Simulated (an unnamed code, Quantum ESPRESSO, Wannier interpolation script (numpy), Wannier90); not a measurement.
# Spin Hall response of LiAu

How well does LiAu turn a charge current into a spin current?

Calculated with the unnamed code; PBEsol, plane waves, spinors with spin–orbit coupling; Wannier interpolation.

### Step 1. Set-up

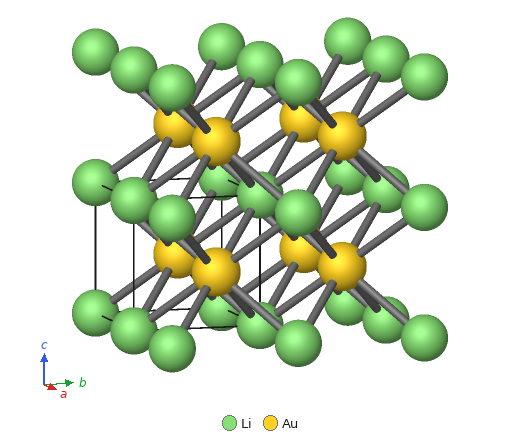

The cell as given, slightly off an axis (lithium green, gold yellow). 2×2×2 cells are drawn. Some periodic images of atoms are drawn too.

The cell is taken from the Materials Project. The cell comes from a database of computed structures and need not be a phase that has been made.

### Step 2. Self-consistent run

A spin Hall current needs spin–orbit coupling here, so the states are spinors from the start. The run fixes the density and the energy scale for the windows of the Wannier step. A path through the zone is solved too, as a test for the model.

File input.yaml:

```yaml
crystal:
  lattice:
    - [3.08394824, 0.0, 0.0]
    - [0.0, 3.08394824, 0.0]
    - [0.0, 0.0, 3.08394824]
  atoms:
    - { symbol: Li, position: [0.0, 0.0, 0.0] }
    - { symbol: Au, position: [0.5, 0.5, 0.5] }
kpoints:
  mp_grid: { grid: [7, 7, 7] }
  band_path:
    path:
      - [0.0, 0.0, 0.0]
      - [0.0, 0.5, 0.0]
      - [0.5, 0.5, 0.0]
      - [0.0, 0.0, 0.0]
      - [0.5, 0.5, 0.5]
      - [0.0, 0.5, 0.0]
    npoints: 15
scf:
  occupations: { method: fermi_dirac, width: 0.05 }
  n_extra_bands: 16
  max_iter: 120
hamiltonian:
  xc: pbesol
magnetization:
  noncollinear: true
  spin_orbit: true
output:
  write_bands: true
  eigenvalues: true
checkpoint:
  write: ck
```

Launch:

```
dft run input.yaml --threads 2 --pin off --max-ram 6144MiB --backend cpu --events-out ev --progress --plain --runs-dir out
```

Numbers of over 12 decimals in the logs are rounded to 6 here.

What it wrote:

```text
scf.n_extra_bands = 16 over 22 filled bands (N_el = 22.0): the run solves 38 bands
Engine: dft, aarch64-unknown-linux-gnu
Pseudopotentials: kind: paw_fr
Pseudopotential: Li, paw_fr, valence charge 3, recommended cutoff 420 eV (normal), Li.paw#standard-fr
Pseudopotential: Au, paw_fr, valence charge 19, recommended cutoff 420 eV (normal), Au.paw#standard-fr
Functional definition: PBEsol
  exchange = pbesol_x
  correlation = pbesol_c
non-collinear run that drives no moment, with spin-orbit: no starting moment large enough to seed its density (crystal.atoms[].spin), no starting occupations that ask for one, no magnetisation constraint and no magnetic field, so the semilocal B_xc is pinned to zero
Crystal: 2 atoms, lattice volume = 29.331 Å³
Basis set: ecut = 420 eV, 587 PW (Γ)
Bands: 38, of which v1, the nominal top of the filled ones, is band 22 counted from 1 (21 counted from 0)
Symmetry: 48 space group operations + 48 with time reversal
Magnetic group: BNS 221.93 (UNI 1595), of the structure as read, at distance tolerance 3.1e-5 Å
k-points: 20 of 343
Projection manifold: j_resolved (fully-relativistic pseudo-atomic orbitals)
Non-local potential: Li, projectors of the file, l = 0: 3, l = 1: 4, l = 2: 2
Non-local potential: Au, projectors of the file, l = 0: 3, l = 1: 4, l = 2: 4, l = 3: 2
PAW form: soft (Blöchl's): semilocal exchange-correlation on the pseudo side does not see the compensation charge
PAW frozen core: Au, regenerated for the run's functional, and the local potential with it (the file was generated under x = pbe(κ = 0.804, μ = 0.219515), c = pbe(β = 0.066725))
PAW one-centre angular grid: Li, 110 points (default); XC on 64 Gauss nodes
PAW one-centre angular grid: Au, 590 points (default); XC on 64 Gauss nodes
Initial density: superposition of atomic densities (chi_scale 0.1, normalization cell, long waves kept (reshape's long-wave potential 0.00 eV rms))
Initial wavefunctions: pseudopotential atomic-orbital guess
Functional: x = pbesol(κ = 0.804, μ = 0.123457), c = pbesol(β = 0.046)
SCF iter   1: F=—  HF=-13249.274085 eV  |F-HF|=—  |Δ(HF+E_count)|=         —  Δρ=1.17e-1  dr2=5.82e0  dr2_m=0.00e0 (ungated)  ethr=3.10e-3  |M|=0.00e0 ∫|m|=0.00e0 μB  |m|>n=0.0e0 m-floor=0.0e0 τ_xc=0.0e0  β_m=0.30  ⟨swp⟩=5.8  Hψ=1676  notcnv=0  defer=78
preconditioner: auto → none  [metal: Δε(μ)=0.067 eV  Ē_g=14.323 eV  σ=0.050 eV  W_gap=0.32  n_scr=6 (ndim 8)  ℏωp=23.8 eV  f_vac=0.000  D(μ)=1.03/eV (n_scr^D=6)  sad-step TF]
SCF iter   2: F=—  HF=-13248.298433 eV  |F-HF|=—  |Δ(HF+E_count)|=   9.76e-1  Δρ=6.29e-2  dr2=1.72e0  dr2_m=0.00e0 (ungated)  ethr=3.10e-3  |M|=0.00e0 ∫|m|=0.00e0 μB  |m|>n=0.0e0 m-floor=0.0e0 τ_xc=0.0e0  β_m=0.46  ⟨swp⟩=2.5  Hψ=620  notcnv=0  defer=186
SCF iter   3: F=—  HF=-13247.822837 eV  |F-HF|=—  |Δ(HF+E_count)|=   4.76e-1  Δρ=1.43e-2  dr2=4.48e-2  dr2_m=0.00e0 (ungated)  ethr=3.10e-3  |M|=0.00e0 ∫|m|=0.00e0 μB  |m|>n=0.0e0 m-floor=0.0e0 τ_xc=0.0e0  β_m=0.67  ⟨swp⟩=2.1  Hψ=502  notcnv=0  defer=186
SCF iter   4: F=—  HF=-13247.814751 eV  |F-HF|=—  |Δ(HF+E_count)|=   8.09e-3  Δρ=4.32e-3  dr2=8.10e-3  dr2_m=0.00e0 (ungated)  ethr=2.03e-4  |M|=0.00e0 ∫|m|=0.00e0 μB  |m|>n=0.0e0 m-floor=0.0e0 τ_xc=0.0e0  β_m=0.73  ⟨swp⟩=2.2  Hψ=748  notcnv=0  defer=192
SCF iter   5: F=—  HF=-13247.812897 eV  |F-HF|=—  |Δ(HF+E_count)|=   1.85e-3  Δρ=1.09e-3  dr2=4.95e-4  dr2_m=0.00e0 (ungated)  ethr=3.68e-5  |M|=0.00e0 ∫|m|=0.00e0 μB  |m|>n=0.0e0 m-floor=0.0e0 τ_xc=0.0e0  β_m=0.87  ⟨swp⟩=1.9  Hψ=369  notcnv=0  defer=192
SCF iter   6: F=—  HF=-13247.812805 eV  |F-HF|=—  |Δ(HF+E_count)|=   9.20e-5  Δρ=1.24e-4  dr2=4.30e-6  dr2_m=0.00e0 (ungated)  ethr=2.25e-6  |M|=0.00e0 ∫|m|=0.00e0 μB  |m|>n=0.0e0 m-floor=0.0e0 τ_xc=0.0e0  β_m=0.85  ⟨swp⟩=2.0  Hψ=404  notcnv=0  defer=192
SCF iter   7: F=—  HF=-13247.812794 eV  |F-HF|=—  |Δ(HF+E_count)|=   1.16e-5  Δρ=2.67e-5  dr2=2.92e-7  dr2_m=0.00e0 (ungated)  ethr=1.96e-8  |M|=0.00e0 ∫|m|=0.00e0 μB  |m|>n=0.0e0 m-floor=0.0e0 τ_xc=0.0e0  β_m=0.88  ⟨swp⟩=2.6  Hψ=500  notcnv=0  defer=192
SCF iter   8: F=-13247.812794 eV  HF=-13247.812794 eV  |F-HF|=1.31e-10  |Δ(HF+E_count)|=   7.88e-8  Δρ=8.23e-7  dr2=1.50e-10  dr2_m=0.00e0 (ungated)  ethr=4.55e-10  |M|=0.00e0 ∫|m|=0.00e0 μB  |m|>n=0.0e0 m-floor=0.0e0 τ_xc=0.0e0  ⟨swp⟩=9.8  Hψ=1748  notcnv=0
SCF 1 converged in 8 iterations: F = -13247.812794 eV  dr2 = 1.50e-10
  greatest PAW one-centre occupation: 1.001 electrons in one spin orbital (limit 2), on the Au atom at site 1 (counted from 0), in its partial waves of l = 0
NSCF: frozen V_eff on 76 k-points
SCF converged after 8 iterations
Magnetization: |M| = 0.0000 μB,  M = (+0.0000, +0.0000, +0.0000) μB
Absolute magnetization: 0.0000 μB (∫|m|)
  site 0: m = (+0.0000, +0.0000, +0.0000) μB, |m| = 0.0000 μB  (R = 1.10 Å)
  site 1: m = (+0.0000, +0.0000, +0.0000) μB, |m| = 0.0000 μB  (R = 1.10 Å)
Free energy (F): -13247.812794 eV
Harris-Foulkes:  -13247.812794 eV  (|F-HF|=1.31e-10)
Internal energy: -13247.803313 eV  (E = F + TS)
E sigma→0 (E₀):  -13247.808053 eV
Entropy (-TS):   -0.009481 eV (-4.741 meV/atom)
Fermi energy:    13.073514 eV
--- Per-component energies (eV) ---
  E_band       = -414.622591
  E_kinetic    = 627.901133
  E_local      = -2368.718772  (includes V_loc(G=0)·N_el)
  E_nonlocal   = 29.597183
  E_hartree    = 977.820864
  E_xc         = -238.189634
  E_vxc        = -289.660853  (∫ρ·V_xc dr)
  E_paw        = -9612.222644  (= ΣΔE_a)
  E_vpaw       = -369.385046  (= ΣTr[D̂ρ^β])
  E_aug_tail   = 0.001352  (compensation charges beyond the density's cutoff)
  E_ewald      = -2664.307763
  E_core_change = 0.314969  (= ΣΔE_core)
  E_smearing   = -0.009481  (= −TS)
  E_closure    = -0.000000  (closes the sum)
  Σ components = -13247.812794   (vs F -13247.812794, Δ=0.00e0)
--- Band table (eV; the first three rows and the last of 20) ---
  k-point 0: bands = [... 18 lower, 9.6347, 9.6347, 10.4449, 10.4449, 19.0946, 19.0946, 20.2150, 20.2150, ... 12 higher]
  k-point 1: bands = [... 18 lower, 9.5815, 9.5815, 10.3200, 10.3200, 18.1993, 18.1993, 20.1463, 20.1463, ... 12 higher]
  k-point 2: bands = [... 18 lower, 9.3843, 9.3843, 10.1672, 10.1672, 15.5518, 15.5518, 21.5774, 21.5774, ... 12 higher]
  k-point 19: bands = [... 18 lower, 10.5016, 10.5016, 14.5431, 14.5431, 16.7685, 16.7685, 17.7201, 17.7201, ... 12 higher]
```

The job ended after 5.6 s (2 threads of Arm Neoverse V2, shared host; peak memory 0.35 GiB; 11 s of CPU time).

Numbers from this step:

```
Fermi energy : 13.07 eV
```

The run, held to time reversal, converged; its Fermi energy lies at 13.07 eV on this program's zero.

### Step 3. Wannier functions

Hall sums need up to millions of k-points, far too many to solve directly. Wannier functions carry the Hamiltonian from a coarse mesh to any point. States in the frozen window are kept exactly on the mesh, and the wide outer window gives the s and p orbitals states to project on.

Trial orbitals: Li 2s, Li 2p, Au 6s, Au 6p and Au 5d (26 spinor functions). The windows are counted from the Fermi energy of the run before: outer to 41.5 eV above it, frozen to 3.0 eV.

input.yaml, the sections that differ from step 2:

```yaml
kpoints:
  mp_grid: { grid: [7, 7, 7] }
checkpoint:
  read: ck
output:
  wannier:
    kmesh: [5, 5, 5]
    projections:
      - { species: Li, l: s, shell: 2 }
      - { species: Li, l: p, shell: 2 }
      - { species: Au, l: s, shell: 6 }
      - { species: Au, l: p, shell: 6 }
      - { species: Au, l: d, shell: 5 }
    seedname: w
    disentanglement: { window: [5.08, 54.6], frozen_window: [5.08, 16.07] }
# crystal, scf, hamiltonian, magnetization: as in step 2
```

What it wrote:

```text
Li: the file doesn't list 2p, so it is added from the neutral free atom; the dataset's partial waves leave at most 2.1e-5 of an orbital's norm unspanned inside its sphere
Au: the file doesn't list 6p, so it is added from the neutral free atom; the dataset's partial waves leave at most 1.8e-2 of an orbital's norm unspanned inside its sphere
[...]
Crystal: 2 atoms, lattice volume = 29.331 Å³
Basis set: ecut = 420 eV, 587 PW (Γ)
Bands: 38, of which v1, the nominal top of the filled ones, is band 22 counted from 1 (21 counted from 0)
Symmetry: 48 space group operations + 48 with time reversal
[...]
k-points: 20 of 343
Projection manifold: j_resolved (fully-relativistic pseudo-atomic orbitals)
[...]
Stability of the state it starts from, as read at its close in the noncollinear treatment: not read negative (Ritz values of 1 − χ₀K, real part plus size of imaginary part, from 0.96 to 1.2, by its mixing steps under the symmetry group of the SCF that read it)
[...]
iter 1 solved again at ethr=5.04e-8 eV; its pass at ethr=3.10e-3 eV (dr2=1.11e-5 eV) is discarded
SCF iter   1: F=—  HF=-13247.812794 eV  |F-HF|=—  |Δ(HF+E_count)|=         —  Δρ=5.59e-7  dr2=5.74e-11  dr2_m=0.00e0 (ungated)  ethr=5.04e-8  |M|=0.00e0 ∫|m|=0.00e0 μB  |m|>n=0.0e0 m-floor=0.0e0 τ_xc=0.0e0  β_m=0.30  ⟨swp⟩=4.3  Hψ=2772  notcnv=0  defer=4
eigensolver tolerance schedule: the retry pair's looser diagonalisation over-reported the residual by 193248.98 of it (diagonalisation noise at an unbounded share of the residual, at the tolerance the schedule requests for it); recorded, not acted on — ethr = c·dr2/N_el stays at c = 1.0e-1
[...]
SCF iter   2: F=-13247.812794 eV  HF=-13247.812794 eV  |F-HF|=3.64e-12  |Δ(HF+E_count)|=   2.53e-7  Δρ=3.61e-7  dr2=1.78e-11  dr2_m=0.00e0 (ungated)  ethr=1.00e-12  |M|=0.00e0 ∫|m|=0.00e0 μB  |m|>n=0.0e0 m-floor=0.0e0 τ_xc=0.0e0  ⟨swp⟩=7.5  Hψ=1457  notcnv=0
SCF 1 converged in 2 iterations: F = -13247.812794 eV  dr2 = 1.78e-11
[...]
NSCF: frozen V_eff on 12 k-points
WARN: eigensolver did not converge (k=11): 2 band(s) unlocked after 20 sweeps at ethr=2.71e-12 eV (storage-precision floor; scheduled 1.00e-12 eV) (lowest unlocked band 36, counted from 0; max residual 6.84e-5 eV among the unlocked bands, 6.84e-5 eV over every band; other slots of this pass that fall short are told together in one closing line; warning suppressed until the next SCF loop or pass starts)
the Wannier pass solved 12 of the 125 points of its mesh, and has the states at the others by symmetry: states obtained by the crystal's operations at points that were solved too leave a residual of 3.74e-13 eV (read by the count's bands and the next), within 5.56e-6 eV
[...]
SCF converged after 2 iterations
Magnetization: |M| = 0.0000 μB,  M = (+0.0000, +0.0000, +0.0000) μB
Absolute magnetization: 0.0000 μB (∫|m|)
  site 0: m = (+0.0000, +0.0000, +0.0000) μB, |m| = 0.0000 μB  (R = 1.10 Å)
  site 1: m = (+0.0000, +0.0000, +0.0000) μB, |m| = 0.0000 μB  (R = 1.10 Å)
Free energy (F): -13247.812794 eV
[...]
Internal energy: -13247.803313 eV  (E = F + TS)
E sigma→0 (E₀):  -13247.808053 eV
Entropy (-TS):   -0.009481 eV (-4.741 meV/atom)
Fermi energy:    13.073512 eV
[...]
--- Band table (eV; the first three rows and the last of 20) ---
  k-point 0: bands = [... 18 lower, 9.6347, 9.6347, 10.4449, 10.4449, 19.0946, 19.0946, 20.2150, 20.2150, ... 12 higher]
  k-point 1: bands = [... 18 lower, 9.5815, 9.5815, 10.3200, 10.3200, 18.1993, 18.1993, 20.1463, 20.1463, ... 12 higher]
  k-point 2: bands = [... 18 lower, 9.3843, 9.3843, 10.1672, 10.1672, 15.5518, 15.5518, 21.5774, 21.5774, ... 12 higher]
  k-point 19: bands = [... 18 lower, 10.5016, 10.5016, 14.5431, 14.5431, 16.7685, 16.7685, 17.7201, 17.7201, ... 12 higher]
```

Run time: 12 s. Hardware: 2 threads; peak memory 0.64 GiB; 22 s of CPU time.

The run warns that some states missed the solver's threshold; the test on the path below shows whether that reached the model.

The run wrote the overlaps, projections and energies for the next step.

### Step 4. Sums over the zone

The spin Berry curvature peaks sharply where spin–orbit coupling splits states near the Fermi energy, so the sum is repeated on finer meshes, and a temperature smooths the occupation step.

A script picks the subspace from the projections, lowers the spread by a short descent, and takes spin and orbital operators from the orthonormalised projections. Pairs of states closer than 0.02 eV are damped in the spin and orbital sums (the key broadening serves the optics alone). Meshes are rounded to multiples of the Wannier mesh, and the results are averaged over the point group, which imposes its zeros and equalities. The tops of the windows are set anew from the energies on the Wannier mesh. The key l_leaves_out drops the listed p shells from the orbital operator. 

File berry.in:

```
seed = w
model = projections
fermi_energy = 13.07351
temperature = 300
threads = 2
electrons = 12
meshes = 30 30 30  70 70 70  100 100 100
reduce_mesh = true
outer_window = 5.08 53.72
frozen_window = 5.08 16.07
subspace_iterations = 15
spread_steps = 150
start = atomic
l_leaves_out = 2 4  # p shells of the metals
broadening = 0.1
bands_file = bands.tsv
path = 0 0 0  0 0.5 0  0.5 0.5 0  0 0 0  0.5 0.5 0.5  0 0.5 0
check_window = 1.5
```

Launch:

```
python berry.py berry.in
```

What it wrote:

```text
Wannier interpolation of Berry-phase quantities

 bands 72, functions 26, k-points 125 (5 5 5), neighbours 6
 states in the outer window: 54 to 60; frozen: 12 to 14
 subspace: Omega_I = 19.3046 A^2 after 15 iterations; least singular value of the projections 4.85e-02; spread descent 47 steps; share on the trial orbitals 0.9838
 total spread 31.7415 A^2
   n      centre (A)                     spread (A^2)
   1    0.0000    0.0000    0.0000     1.4414
   2    0.0000    0.0000    0.0000     1.4414
   3    0.0000    0.0000    0.0000     1.1915
   4    0.0000    0.0000    0.0000     1.1915
   5    0.0000    0.0000    0.0000     1.1915
   6    0.0000    0.0000    0.0000     1.1915
[...]
sums are averaged over 96 operations of the point group (48 with time reversal)
 Fermi level of the model for 12 electrons at 300 K: 12.8117 eV (-262 meV from the typed one)

 bands on the path within 1.5 eV of the Fermi level: miss against the run's own, r.m.s. 52.9 meV, largest 114 meV (256 levels)
 model ready after 11 s

 anomalous Hall conductivity at the Fermi level (S/cm)
   mesh            T = 0: yz          zx          xy    |  T: yz          zx          xy       seconds   points summed
   30   30   30          0.0         0.0         0.0  |         0.0         0.0         0.0      15.1     27000
   70   70   70          0.0         0.0         0.0  |         0.0         0.0         0.0       8.4     15000
  100  100  100          0.0         0.0         0.0  |         0.0         0.0         0.0      20.2     35750
 mesh 30 30 30: spin Hall z:xy x:yz y:zx     552.1     552.1     552.1; orbital    -784.9    -784.9    -784.9; Nernst   0.000   0.000   0.000
 mesh 70 70 70: spin Hall z:xy x:yz y:zx     553.2     553.2     553.2; orbital    -786.7    -786.7    -786.7; Nernst   0.000   0.000   0.000
 mesh 100 100 100: spin Hall z:xy x:yz y:zx     553.1     553.1     553.1; orbital    -787.0    -787.0    -787.0; Nernst   0.000   0.000   0.000
 largest part removed by the averaging on the shifted mesh 30 30 30 (noise of model and mesh): ahc 0, shc 3, ohc 2

 at the Fermi level, T = 300 K: states below 12.000, density of states 0.436 /eV a cell
[...]
plasma energies xx yy zz (eV):    7.198    7.198    7.198
[...]
spin Hall conductivity ((hbar/e) S/cm); rows current, columns field
   x         0.0        0.0        0.0
             0.0        0.0      553.1
             0.0     -553.1        0.0
   y         0.0        0.0     -553.1
             0.0        0.0        0.0
           553.1        0.0        0.0
   z         0.0      553.1        0.0
          -553.1        0.0        0.0
             0.0        0.0        0.0
 orbital (atom-centred) Hall conductivity ((hbar/e) S/cm); rows current, columns field
   x         0.0        0.0        0.0
             0.0        0.0     -787.0
             0.0      787.0        0.0
   y         0.0        0.0      787.0
             0.0        0.0        0.0
          -787.0        0.0        0.0
   z         0.0     -787.0        0.0
           787.0        0.0        0.0
             0.0        0.0        0.0
[...]
done after 55 s
```

Run time: 55 s. Hardware: 2 threads; peak memory 0.37 GiB.

The model misses the run's bands near the Fermi energy by more than 50 meV r.m.s. or 400 meV, so its sums are not taken as properties.

Read from the output:

```
least singular value of the projections            : 0.04855
miss along the path near the Fermi energy, r.m.s.  : 0.05287 eV
miss along the path near the Fermi energy, largest : 0.1142 eV
```

### Step 5. Results

```
Hall conductivities : none obtained
```

In words: No Hall value is taken from this chain: the model missed its limits, as told above.

[Logs and program files are shortened in this print: banners, set-up blocks, solver, clock and traceback lines can be left out without a mark of their own.]

[Logs are printed without paths, hosts, clocks, repeated set-up lines and the standing remarks that a program may print on its own settings, such as how far it seeks lower states.]

[Hosts, paths, dates, database ids (printed as entryN), source tags and the programs' standing remarks are cut or masked in the printed files.]

[Where a cell is said to come from a database of computed structures, the database is the Materials Project.]

[Lattice constants of own cells that a recipe calls measured were typed without a cited source.]

[This study's Quantum ESPRESSO runs used version 7.5.]
